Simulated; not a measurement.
# EuAgSeF: which magnetic order is lowest

Wanted: the moments of EuAgSeF and the energy of each order that was tried.

Program: an electronic-structure code. Level of theory: PBEsol with U = 6 eV on Eu f; plane-wave spin-polarised DFT, collinear, default PAW files, self-consistent single point. Results are calculated unless marked as measured.

## (1) Set-up

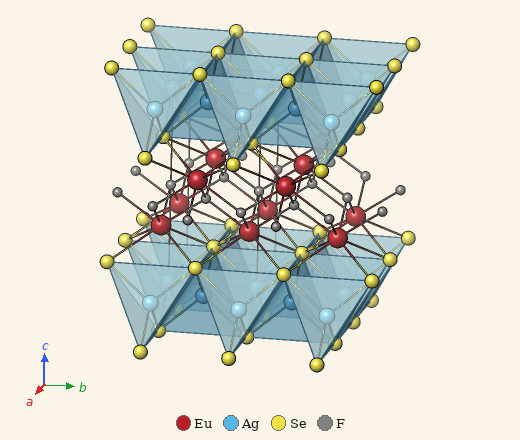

The cell as given, slightly off an axis (europium red, silver blue, selenium yellow, fluorine grey). 2×2×1 cells are drawn. Some periodic images of atoms are drawn too.

## (2) Run 1 (ferro ++)

A self-consistent run from these starting moments shows which magnetic state they lead to.

All moments start parallel, the simplest order.

input.yaml reads:

```yaml
crystal:
  lattice:
    - [4.15427, 0.0, 0.0]
    - [0.0, 4.15427, 0.0]
    - [0.0, 0.0, 9.2183]
  atoms:
    - { symbol: Eu, position: [0.5, 0.0, 0.34758], spin: 7.0 }
    - { symbol: Eu, position: [0.0, 0.5, 0.65242], spin: 7.0 }
    - { symbol: Ag, position: [0.0, 0.0, 0.0] }
    - { symbol: Ag, position: [0.5, 0.5, 0.0] }
    - { symbol: Se, position: [0.0, 0.5, 0.1968] }
    - { symbol: Se, position: [0.5, 0.0, 0.8032] }
    - { symbol: F, position: [0.0, 0.0, 0.5] }
    - { symbol: F, position: [0.5, 0.5, 0.5] }
magnetization:
  spin_polarized: true
kpoints:
  mp_grid: { grid: [6, 6, 4] }
hamiltonian:
  xc: pbesol
  hubbard:
    sites: [{ species: Eu, l: f, u_eff: 6.0 }]
    projectors: ortho-atomic
scf:
  occupations: { method: fermi_dirac, width: 0.02 }
  lower_state_search: "off"
checkpoint:
  write: ground.run
  compress: false
  write_wavefunctions: false
  write_every: 100000
```

The run is started by

```
> dft run input.yaml --threads 4 --pin off --max-ram 8192MiB --backend cpu --events-out ev --progress --plain --runs-dir out
```

Numbers of over 12 decimals in the logs are rounded to 6 here.

Output:

```text
Engine: dft, aarch64-unknown-linux-gnu
Pseudopotentials: kind: paw
Pseudopotential: Eu, paw, valence charge 17, recommended cutoff 420 eV (normal), Eu.paw
Pseudopotential: Ag, paw, valence charge 19, recommended cutoff 420 eV (normal), Ag.paw
Pseudopotential: Se, paw, valence charge 16, recommended cutoff 420 eV (normal), Se.paw
Pseudopotential: F, paw, valence charge 7, recommended cutoff 420 eV (normal), F.paw
Functional definition: PBEsol
  exchange = pbesol_x
  correlation = pbesol_c
Crystal: 8 atoms, lattice volume = 159.089 Å³
Basis set: ecut = 420 eV, 3071 PW (Γ)
Bands: 80, of which v1, the nominal top of the filled ones, is band 59 counted from 1 (58 counted from 0)
Symmetry: 16 space group operations
Space group: P4/nmm (ITA 129), of the structure as read, at distance tolerance 5.4e-5 Å
Magnetic group: BNS 129.411 (UNI 1071), of the structure as read, at distance tolerance 5.4e-5 Å
k-points: 30 of 144
Non-local potential: Eu, projectors of the file, l = 0: 3, l = 1: 2, l = 2: 2, l = 3: 3
Non-local potential: Ag, projectors of the file, l = 0: 3, l = 1: 2, l = 2: 2, l = 3: 1
Non-local potential: Se, projectors of the file, l = 0: 2, l = 1: 2, l = 2: 3, l = 3: 1
Non-local potential: F, projectors of the file, l = 0: 2, l = 1: 2, l = 2: 1
PAW form: soft (Blöchl's): semilocal exchange-correlation on the pseudo side does not see the compensation charge
PAW frozen core: Eu, regenerated for the run's functional, and the local potential with it (the file was generated under x = pbe(κ = 0.804, μ = 0.219515), c = pbe(β = 0.066725))
PAW frozen core: Ag, regenerated for the run's functional, and the local potential with it (the file was generated under x = pbe(κ = 0.804, μ = 0.219515), c = pbe(β = 0.066725))
PAW frozen core: Se, regenerated for the run's functional, and the local potential with it (the file was generated under x = pbe(κ = 0.804, μ = 0.219515), c = pbe(β = 0.066725))
PAW frozen core: F, regenerated for the run's functional, and the local potential with it (the file was generated under x = pbe(κ = 0.804, μ = 0.219515), c = pbe(β = 0.066725))
PAW one-centre angular grid: Eu, 590 points (default); XC on 64 Gauss nodes
PAW one-centre angular grid: Ag, 590 points (default); XC on 64 Gauss nodes
PAW one-centre angular grid: Se, 590 points (default); XC on 64 Gauss nodes
PAW one-centre angular grid: F, 110 points (default); XC on 64 Gauss nodes
Initial density: superposition of atomic densities (chi_scale 0.1, normalization cell, long waves kept whole (reshape's long-wave potential 6.12 eV rms))
Starting moments: Σ|m| = 14 μB on 2 of 8 sites
Initial wavefunctions: pseudopotential atomic-orbital guess
Functional: x = pbesol(κ = 0.804, μ = 0.123457), c = pbesol(β = 0.046)
SCF iter   1: F=—  HF=-44960.002869 eV  |F-HF|=—  |Δ(HF+E_count)|=         —  Δρ=3.33e-1 (↑3.33e-1 ↓3.14e-1)  dr2=1.87e3  dr2_m=5.19e1  M=14.084 μB ∫|m|=14.180 μB  β_m=1.00  ethr=3.10e-3  ⟨swp⟩=10.8  Hψ=24836  notcnv=0  defer=38
preconditioner: auto → Kerker (q_TF=auto, 2.596 Å⁻¹)  [metal: Δε(μ)=0.016 eV  Ē_g=15.484 eV  σ=0.020 eV  W_gap=0.20  n_scr=54 (ndim 8)  ℏωp=26.0 eV  f_vac=0.000  D(μ)=4.95/eV (n_scr^D=38)]
spin=Collinear: Kerker preconditioning applied to the charge; magnetization (m = ρ↑ − ρ↓) channel mixes plain (no charge-response kernel on spin).
SCF iter   2: F=—  HF=-44860.078822 eV  |F-HF|=—  |Δ(HF+E_count)|=    9.99e1  Δρ=4.03e-1 (↑4.03e-1 ↓1.04e-1)  dr2=8.03e2  dr2_m=5.15e1  M=5.682 μB ∫|m|=6.248 μB  β_m=0.30  ethr=3.10e-3  ⟨swp⟩=4.7  Hψ=14623  notcnv=0  defer=648
SCF iter   3: F=—  HF=-44867.342928 eV  |F-HF|=—  |Δ(HF+E_count)|=    7.26e0  Δρ=2.12e-1 (↑2.12e-1 ↓1.99e-1)  dr2=3.24e2  dr2_m=9.93e-1  M=10.618 μB ∫|m|=10.697 μB  β_m=0.30  ethr=3.10e-3  ⟨swp⟩=7.8  Hψ=15179  notcnv=0  defer=429
SCF iter   4: F=—  HF=-44846.275101 eV  |F-HF|=—  |Δ(HF+E_count)|=    2.11e1  Δρ=1.70e-1 (↑1.70e-1 ↓8.19e-2)  dr2=6.46e1  dr2_m=1.83e1  M=14.000 μB ∫|m|=14.071 μB  β_m=1.00  ethr=3.10e-3  ⟨swp⟩=5.8  Hψ=10957  notcnv=0  defer=653
SCF iter   5: F=—  HF=-44878.453788 eV  |F-HF|=—  |Δ(HF+E_count)|=    3.22e1  Δρ=6.22e-1 (↑6.22e-1 ↓9.78e-2)  dr2=1.10e3  dr2_m=1.31e2  M=2.778 μB ∫|m|=3.501 μB  β_m=0.30  ethr=3.10e-3  ⟨swp⟩=8.1  Hψ=15836  notcnv=0  defer=556
SCF iter   6: F=—  HF=-44826.628039 eV  |F-HF|=—  |Δ(HF+E_count)|=    5.18e1  Δρ=7.65e-2 (↑6.11e-2 ↓7.65e-2)  dr2=3.29e1  dr2_m=4.14e0  M=12.617 μB ∫|m|=12.884 μB  β_m=1.00  ethr=3.10e-3  ⟨swp⟩=7.6  Hψ=13456  notcnv=0  defer=549
SCF iter   7: F=—  HF=-44824.907482 eV  |F-HF|=—  |Δ(HF+E_count)|=    1.72e0  Δρ=8.32e-2 (↑8.32e-2 ↓2.40e-2)  dr2=1.17e1  dr2_m=3.13e0  M=14.000 μB ∫|m|=14.267 μB  β_m=1.00  ethr=3.10e-3  ⟨swp⟩=9.2  Hψ=13952  notcnv=0  defer=584
SCF iter   8: F=—  HF=-44826.982877 eV  |F-HF|=—  |Δ(HF+E_count)|=    2.08e0  Δρ=3.53e-2 (↑3.53e-2 ↓1.82e-2)  dr2=5.46e0  dr2_m=2.96e-1  M=14.000 μB ∫|m|=14.284 μB  β_m=1.00  ethr=3.10e-3  ⟨swp⟩=9.2  Hψ=15219  notcnv=0  defer=586
SCF iter   9: F=—  HF=-44830.347665 eV  |F-HF|=—  |Δ(HF+E_count)|=    3.36e0  Δρ=2.49e-2 (↑2.49e-2 ↓8.48e-3)  dr2=2.64e0  dr2_m=1.55e-1  M=14.000 μB ∫|m|=14.228 μB  β_m=0.30  ethr=3.10e-3  ⟨swp⟩=7.6  Hψ=12809  notcnv=0  defer=583
Mixer restart at iter 9: flushing history
spin-set hold released at iteration 9 (site moments contracting): the magnetisation degrees of freedom join the quasi-Newton model from the next iteration; the mixer history was flushed
[...]
SCF iter  18: F=—  HF=-44832.400554 eV  |F-HF|=—  |Δ(HF+E_count)|=   1.05e-5  Δρ=8.64e-5 (↑8.64e-5 ↓8.22e-5)  dr2=4.11e-5  dr2_m=5.22e-8  M=14.000 μB ∫|m|=14.198 μB  β_m=0.81  ethr=1.86e-7  ⟨swp⟩=2.5  Hψ=7253  notcnv=0  defer=582
SCF iter  19: F=—  HF=-44832.400541 eV  |F-HF|=—  |Δ(HF+E_count)|=   1.30e-5  Δρ=2.89e-5 (↑2.89e-5 ↓2.15e-5)  dr2=3.57e-6  dr2_m=2.73e-7  M=14.000 μB ∫|m|=14.198 μB  β_m=0.90  ethr=3.49e-8  ⟨swp⟩=2.1  Hψ=7881  notcnv=0  defer=582
SCF iter  20: F=—  HF=-44832.400543 eV  |F-HF|=—  |Δ(HF+E_count)|=   1.37e-6  Δρ=1.38e-5 (↑1.38e-5 ↓1.09e-5)  dr2=8.54e-7  dr2_m=3.94e-8  M=14.000 μB ∫|m|=14.198 μB  β_m=0.95  ethr=3.02e-9  ⟨swp⟩=2.0  Hψ=7291  notcnv=0  defer=582
SCF iter  21: F=—  HF=-44832.400543 eV  |F-HF|=—  |Δ(HF+E_count)|=   2.05e-7  Δρ=5.41e-6 (↑5.41e-6 ↓4.73e-6)  dr2=2.56e-7  dr2_m=2.49e-9  M=14.000 μB ∫|m|=14.198 μB  β_m=0.98  ethr=7.23e-10  ⟨swp⟩=2.1  Hψ=6709  notcnv=0  defer=582
iter 22 met the thresholds in force, and the SCF goes on: an eigenvalue changes by 0.89 meV, over its tolerance of 0.50 meV (output.eigenvalues, Limitations)
SCF iter  22: F=-44832.400543 eV  HF=-44832.400543 eV  |F-HF|=4.18e-8  |Δ(HF+E_count)|=   3.57e-8  Δρ=2.82e-6 (↑2.82e-6 ↓2.47e-6)  dr2=7.19e-8  dr2_m=3.55e-10  M=14.000 μB ∫|m|=14.198 μB  β_m=0.98  ethr=8.47e-11  ⟨swp⟩=14.4  Hψ=27433  notcnv=0
iter 23 met the thresholds in force, and the SCF goes on: an eigenvalue changes by 0.53 meV, over its tolerance of 0.50 meV (output.eigenvalues, Limitations)
SCF iter  23: F=-44832.400543 eV  HF=-44832.400543 eV  |F-HF|=1.18e-8  |Δ(HF+E_count)|=  6.77e-10  Δρ=7.51e-7 (↑7.51e-7 ↓6.96e-7)  dr2=5.36e-9  dr2_m=9.91e-12  M=14.000 μB ∫|m|=14.198 μB  β_m=1.00  ethr=6.10e-11  ⟨swp⟩=1.5  Hψ=12527  notcnv=0
Mixer restart at iter 23: flushing history
SCF iter  24: F=-44832.400543 eV  HF=-44832.400543 eV  |F-HF|=3.34e-8  |Δ(HF+E_count)|=   5.62e-9  Δρ=1.19e-6 (↑1.19e-6 ↓1.04e-6)  dr2=2.61e-8  dr2_m=8.23e-11  M=14.000 μB ∫|m|=14.198 μB  ethr=4.55e-12  ⟨swp⟩=2.0  Hψ=14052  notcnv=0
SCF 1 converged in 24 iterations: F = -44832.400543 eV  dr2 = 2.61e-8
  greatest PAW one-centre occupation: 1.001 electrons in one spin orbital (limit 2), on the Ag atom at site 3 (counted from 0), in its partial waves of l = 0
SCF converged after 24 iterations
an eigenvalue changed by more than its tolerance at an iteration that met the thresholds in force, so the SCF went on 2 times, its first undamped step at iteration 23: the last check found none over its tolerance
Magnetization: 14.0000 μB (66.0000 up, 52.0000 down)
Absolute magnetization: 14.1954 μB (∫|ρ↑−ρ↓|, with the PAW one-centre terms)
Spin contamination: 0.0139 ħ² per cell (⟨S²⟩ above its minimum at these occupations)
Per-site moments (μB) at R_I (Å): [(6.760977, 1.034435), (6.760977, 1.034435), (-0.00339682, 1.137608), (-0.00339682, 1.137608), (-0.022182, 1.137608), (-0.022182, 1.137608), (-0.00970207, 1.034435), (-0.00970207, 1.034435)]
Free energy (F): -44832.400543 eV
Harris-Foulkes:  -44832.400543 eV  (|F-HF|=3.34e-8)
Internal energy: -44832.400543 eV  (E = F + TS)
E sigma→0 (E₀):  -44832.400543 eV
Fermi energy:    11.580373 eV
--- Per-component energies (eV) ---
  E_band       = -1316.705768
  E_kinetic    = 2402.365770
  E_local      = -15312.456077  (includes V_loc(G=0)·N_el)
  E_nonlocal   = 105.852957
  E_hartree    = 6892.077152
  E_xc         = -1080.004315
  E_vxc        = -1268.563943  (∫ρ·V_xc dr)
  E_hubbard    = 0.268032  (on-site DFT+U / exact-exchange correction)
  E_vhub       = -41.376893  (the Hubbard potential's part of the band-sum identity)
  E_paw        = -24381.798406  (= ΣΔE_a)
  E_vpaw       = -986.699684  (= ΣTr[D̂ρ^β])
  E_aug_tail   = 0.003495  (compensation charges beyond the density's cutoff)
  E_ewald      = -13462.630077
  E_core_change = 3.920926  (= ΣΔE_core)
  E_smearing   = -0.000000  (= −TS)
  E_closure    = 0.000000  (closes the sum)
  Σ components = -44832.400543   (vs F -44832.400543, Δ=0.00e0)
Occupation matrices written to <dir>
```

Run time: 46 s. Hardware: 4 threads of Arm Neoverse V1, shared host; peak memory 1 GiB.

The column dr2 measures how far the density is from self-consistency, as an energy; F and HF (Harris–Foulkes) agree once it is small.

Site moment by atom:

| atom | site moment (μB) |
| --- | --- |
| Eu1 | 6.76 |
| Eu2 | 6.76 |
| Ag3 | 0.00 |
| Ag4 | 0.00 |
| Se5 | -0.02 |
| Se6 | -0.02 |
| F7 | -0.01 |
| F8 | -0.01 |

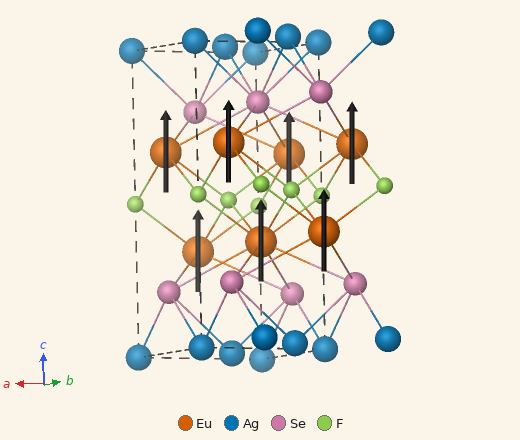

Site moment as arrows, the longest 6.76 μB. Up and down stand for the sign. Arrows give size and sign along the axis of quantisation, drawn up and down the page. 1×2×1 cells are drawn. Some periodic images of atoms are drawn too.

The run ends ferromagnetic, with moments up to 6.76 μB.

## (3) Run 2 (antiferro +−)

Now an order with opposed moments, at the same cutoff and smearing.

Edit input.yaml of step 2 so:

```diff
@@ -7,3 +7,3 @@
     - { symbol: Eu, position: [0.5, 0.0, 0.34758], spin: 7.0 }
-    - { symbol: Eu, position: [0.0, 0.5, 0.65242], spin: 7.0 }
+    - { symbol: Eu, position: [0.0, 0.5, 0.65242], spin: -7.0 }
     - { symbol: Ag, position: [0.0, 0.0, 0.0] }
```

Output:

```text
[...]
Crystal: 8 atoms, lattice volume = 159.089 Å³
Basis set: ecut = 420 eV, 3071 PW (Γ)
Bands: 80, of which v1, the nominal top of the filled ones, is band 59 counted from 1 (58 counted from 0)
Symmetry: 8 space group operations
[...]
k-points: 30 of 144 (time reversal used)
[...]
Starting moments: Σ|m| = 14 μB on 2 of 8 sites
Starting magnetic order: antiferromagnet; an inversion exchanges its spin sublattices: spin-degenerate at every k-point
[...]
SCF iter   1: F=—  HF=-44960.078510 eV  |F-HF|=—  |Δ(HF+E_count)|=         —  Δρ=3.24e-1 (↑3.24e-1 ↓3.24e-1)  dr2=1.87e3  dr2_m=5.20e1  M=-0.000 μB ∫|m|=14.149 μB  β_m=1.00  ethr=3.10e-3  ⟨swp⟩=9.2  Hψ=24022  notcnv=0  defer=260
[...]
SCF iter  24: F=-44832.400812 eV  HF=-44832.400812 eV  |F-HF|=1.77e-8  |Δ(HF+E_count)|=   3.36e-9  Δρ=1.76e-6 (↑1.63e-6 ↓1.76e-6)  dr2=2.31e-8  dr2_m=2.55e-10  M=-0.000 μB ∫|m|=14.164 μB  ethr=4.91e-11  ⟨swp⟩=1.2  Hψ=11149  notcnv=0
SCF 1 converged in 24 iterations: F = -44832.400812 eV  dr2 = 2.31e-8
[...]
SCF converged after 24 iterations
[...]
Magnetization: -0.0000 μB (59.0000 up, 59.0000 down)
Absolute magnetization: 14.1628 μB (∫|ρ↑−ρ↓|, with the PAW one-centre terms)
[...]
Per-site moments (μB) at R_I (Å): [(6.761074, 1.034435), (-6.761078, 1.034435), (2.8590370323124923e-7, 1.137608), (2.859037027392652e-7, 1.137608), (-0.020435, 1.137608), (0.020436, 1.137608), (4.0098289416530525e-7, 1.034435), (4.009828940738202e-7, 1.034435)]
Free energy (F): -44832.400812 eV
[...]
Internal energy: -44832.400812 eV  (E = F + TS)
E sigma→0 (E₀):  -44832.400812 eV
Fermi energy:    11.593131 eV
[...]
Occupation matrices written to <dir>
```

The job ended after 65 s (4 threads; peak memory 1 GiB).

Site moment by atom:

| atom | site moment (μB) |
| --- | --- |
| Eu1 | 6.76 |
| Eu2 | -6.76 |
| Ag3 | 0.00 |
| Ag4 | 0.00 |
| Se5 | -0.02 |
| Se6 | 0.02 |
| F7 | 0.00 |
| F8 | 0.00 |

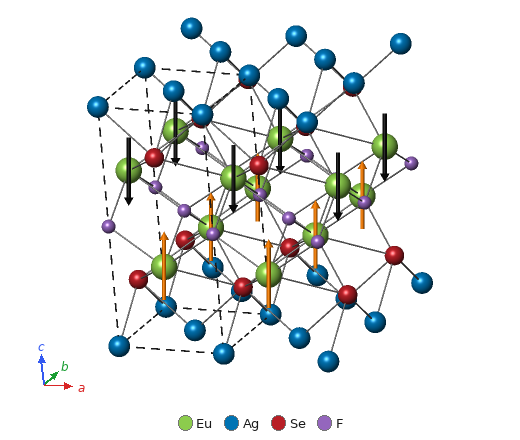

Site moment as arrows, the longest 6.76 μB. Up and down stand for the sign. Arrows give size and sign along the axis of quantisation, drawn up and down the page. The two directions have two colours. 2×2×1 cells are drawn. Some periodic images of atoms are drawn too.

The run ends antiferromagnetic, with moments up to 6.76 μB.

## (4) Start 3: antiferro q=(1/2,1/2,0) +−+−

Wavevectors q are in fractions of the reciprocal vectors of the first cell as typed.

This order needs a doubled cell of 16 atoms.

input.yaml, the sections that differ from step 3:

```yaml
crystal:
  lattice:
    - [8.30854, 0.0, 0.0]
    - [4.15427, 4.15427, 0.0]
    - [0.0, 0.0, 9.2183]
  atoms:
    - { symbol: Eu, position: [0.25, 0.0, 0.34758], spin: 7.0 }
    - { symbol: Eu, position: [0.75, 0.0, 0.34758], spin: -7.0 }
    - { symbol: Eu, position: [0.75, 0.5, 0.65242], spin: 7.0 }
    - { symbol: Eu, position: [0.25, 0.5, 0.65242], spin: -7.0 }
    - { symbol: Ag, position: [0.0, 0.0, 0.0] }
    - { symbol: Ag, position: [0.5, 0.0, 0.0] }
    - { symbol: Ag, position: [0.0, 0.5, 0.0] }
    - { symbol: Ag, position: [0.5, 0.5, 0.0] }
    - { symbol: Se, position: [0.75, 0.5, 0.1968] }
    - { symbol: Se, position: [0.25, 0.5, 0.1968] }
    - { symbol: Se, position: [0.25, 0.0, 0.8032] }
    - { symbol: Se, position: [0.75, 0.0, 0.8032] }
    - { symbol: F, position: [0.0, 0.0, 0.5] }
    - { symbol: F, position: [0.5, 0.0, 0.5] }
    - { symbol: F, position: [0.0, 0.5, 0.5] }
    - { symbol: F, position: [0.5, 0.5, 0.5] }
kpoints:
  mp_grid: { grid: [3, 6, 4] }
# magnetization, hamiltonian, scf, checkpoint: as in step 3
```

Output:

```text
[...]
Crystal: 16 atoms, lattice volume = 318.178 Å³
Basis set: ecut = 420 eV, 6179 PW (Γ)
Bands: 159, of which v1, the nominal top of the filled ones, is band 118 counted from 1 (117 counted from 0)
Symmetry: 8 space group operations
[...]
k-points: 24 of 72
[...]
Starting moments: Σ|m| = 28 μB on 4 of 16 sites
[...]
Free energy (F): -89664.802148 eV
[...]
Internal energy: -89664.802148 eV  (E = F + TS)
E sigma→0 (E₀):  -89664.802148 eV
Fermi energy:    11.591496 eV
[...]
Occupation matrices written to <dir>
[key lines of the parts left out:]
SCF converged after 23 iterations
Magnetization: 0.0000 μB (118.0000 up, 118.0000 down)
```

The job ended after 59 s (4 threads; peak memory 2.6 GiB).

(Part 1 of 2 ends here.)

[Logs and program files are shortened in this print: banners, set-up blocks, solver, clock and traceback lines can be left out without a mark of their own.]

[Logs are printed without paths, hosts, clocks, repeated set-up lines and the standing remarks that a program may print on its own settings, such as how far it seeks lower states.]

[Hosts, paths, dates, database ids (printed as entryN), source tags and the programs' standing remarks are cut or masked in the printed files.]

[Where a cell is said to come from a database of computed structures, the database is the Materials Project.]
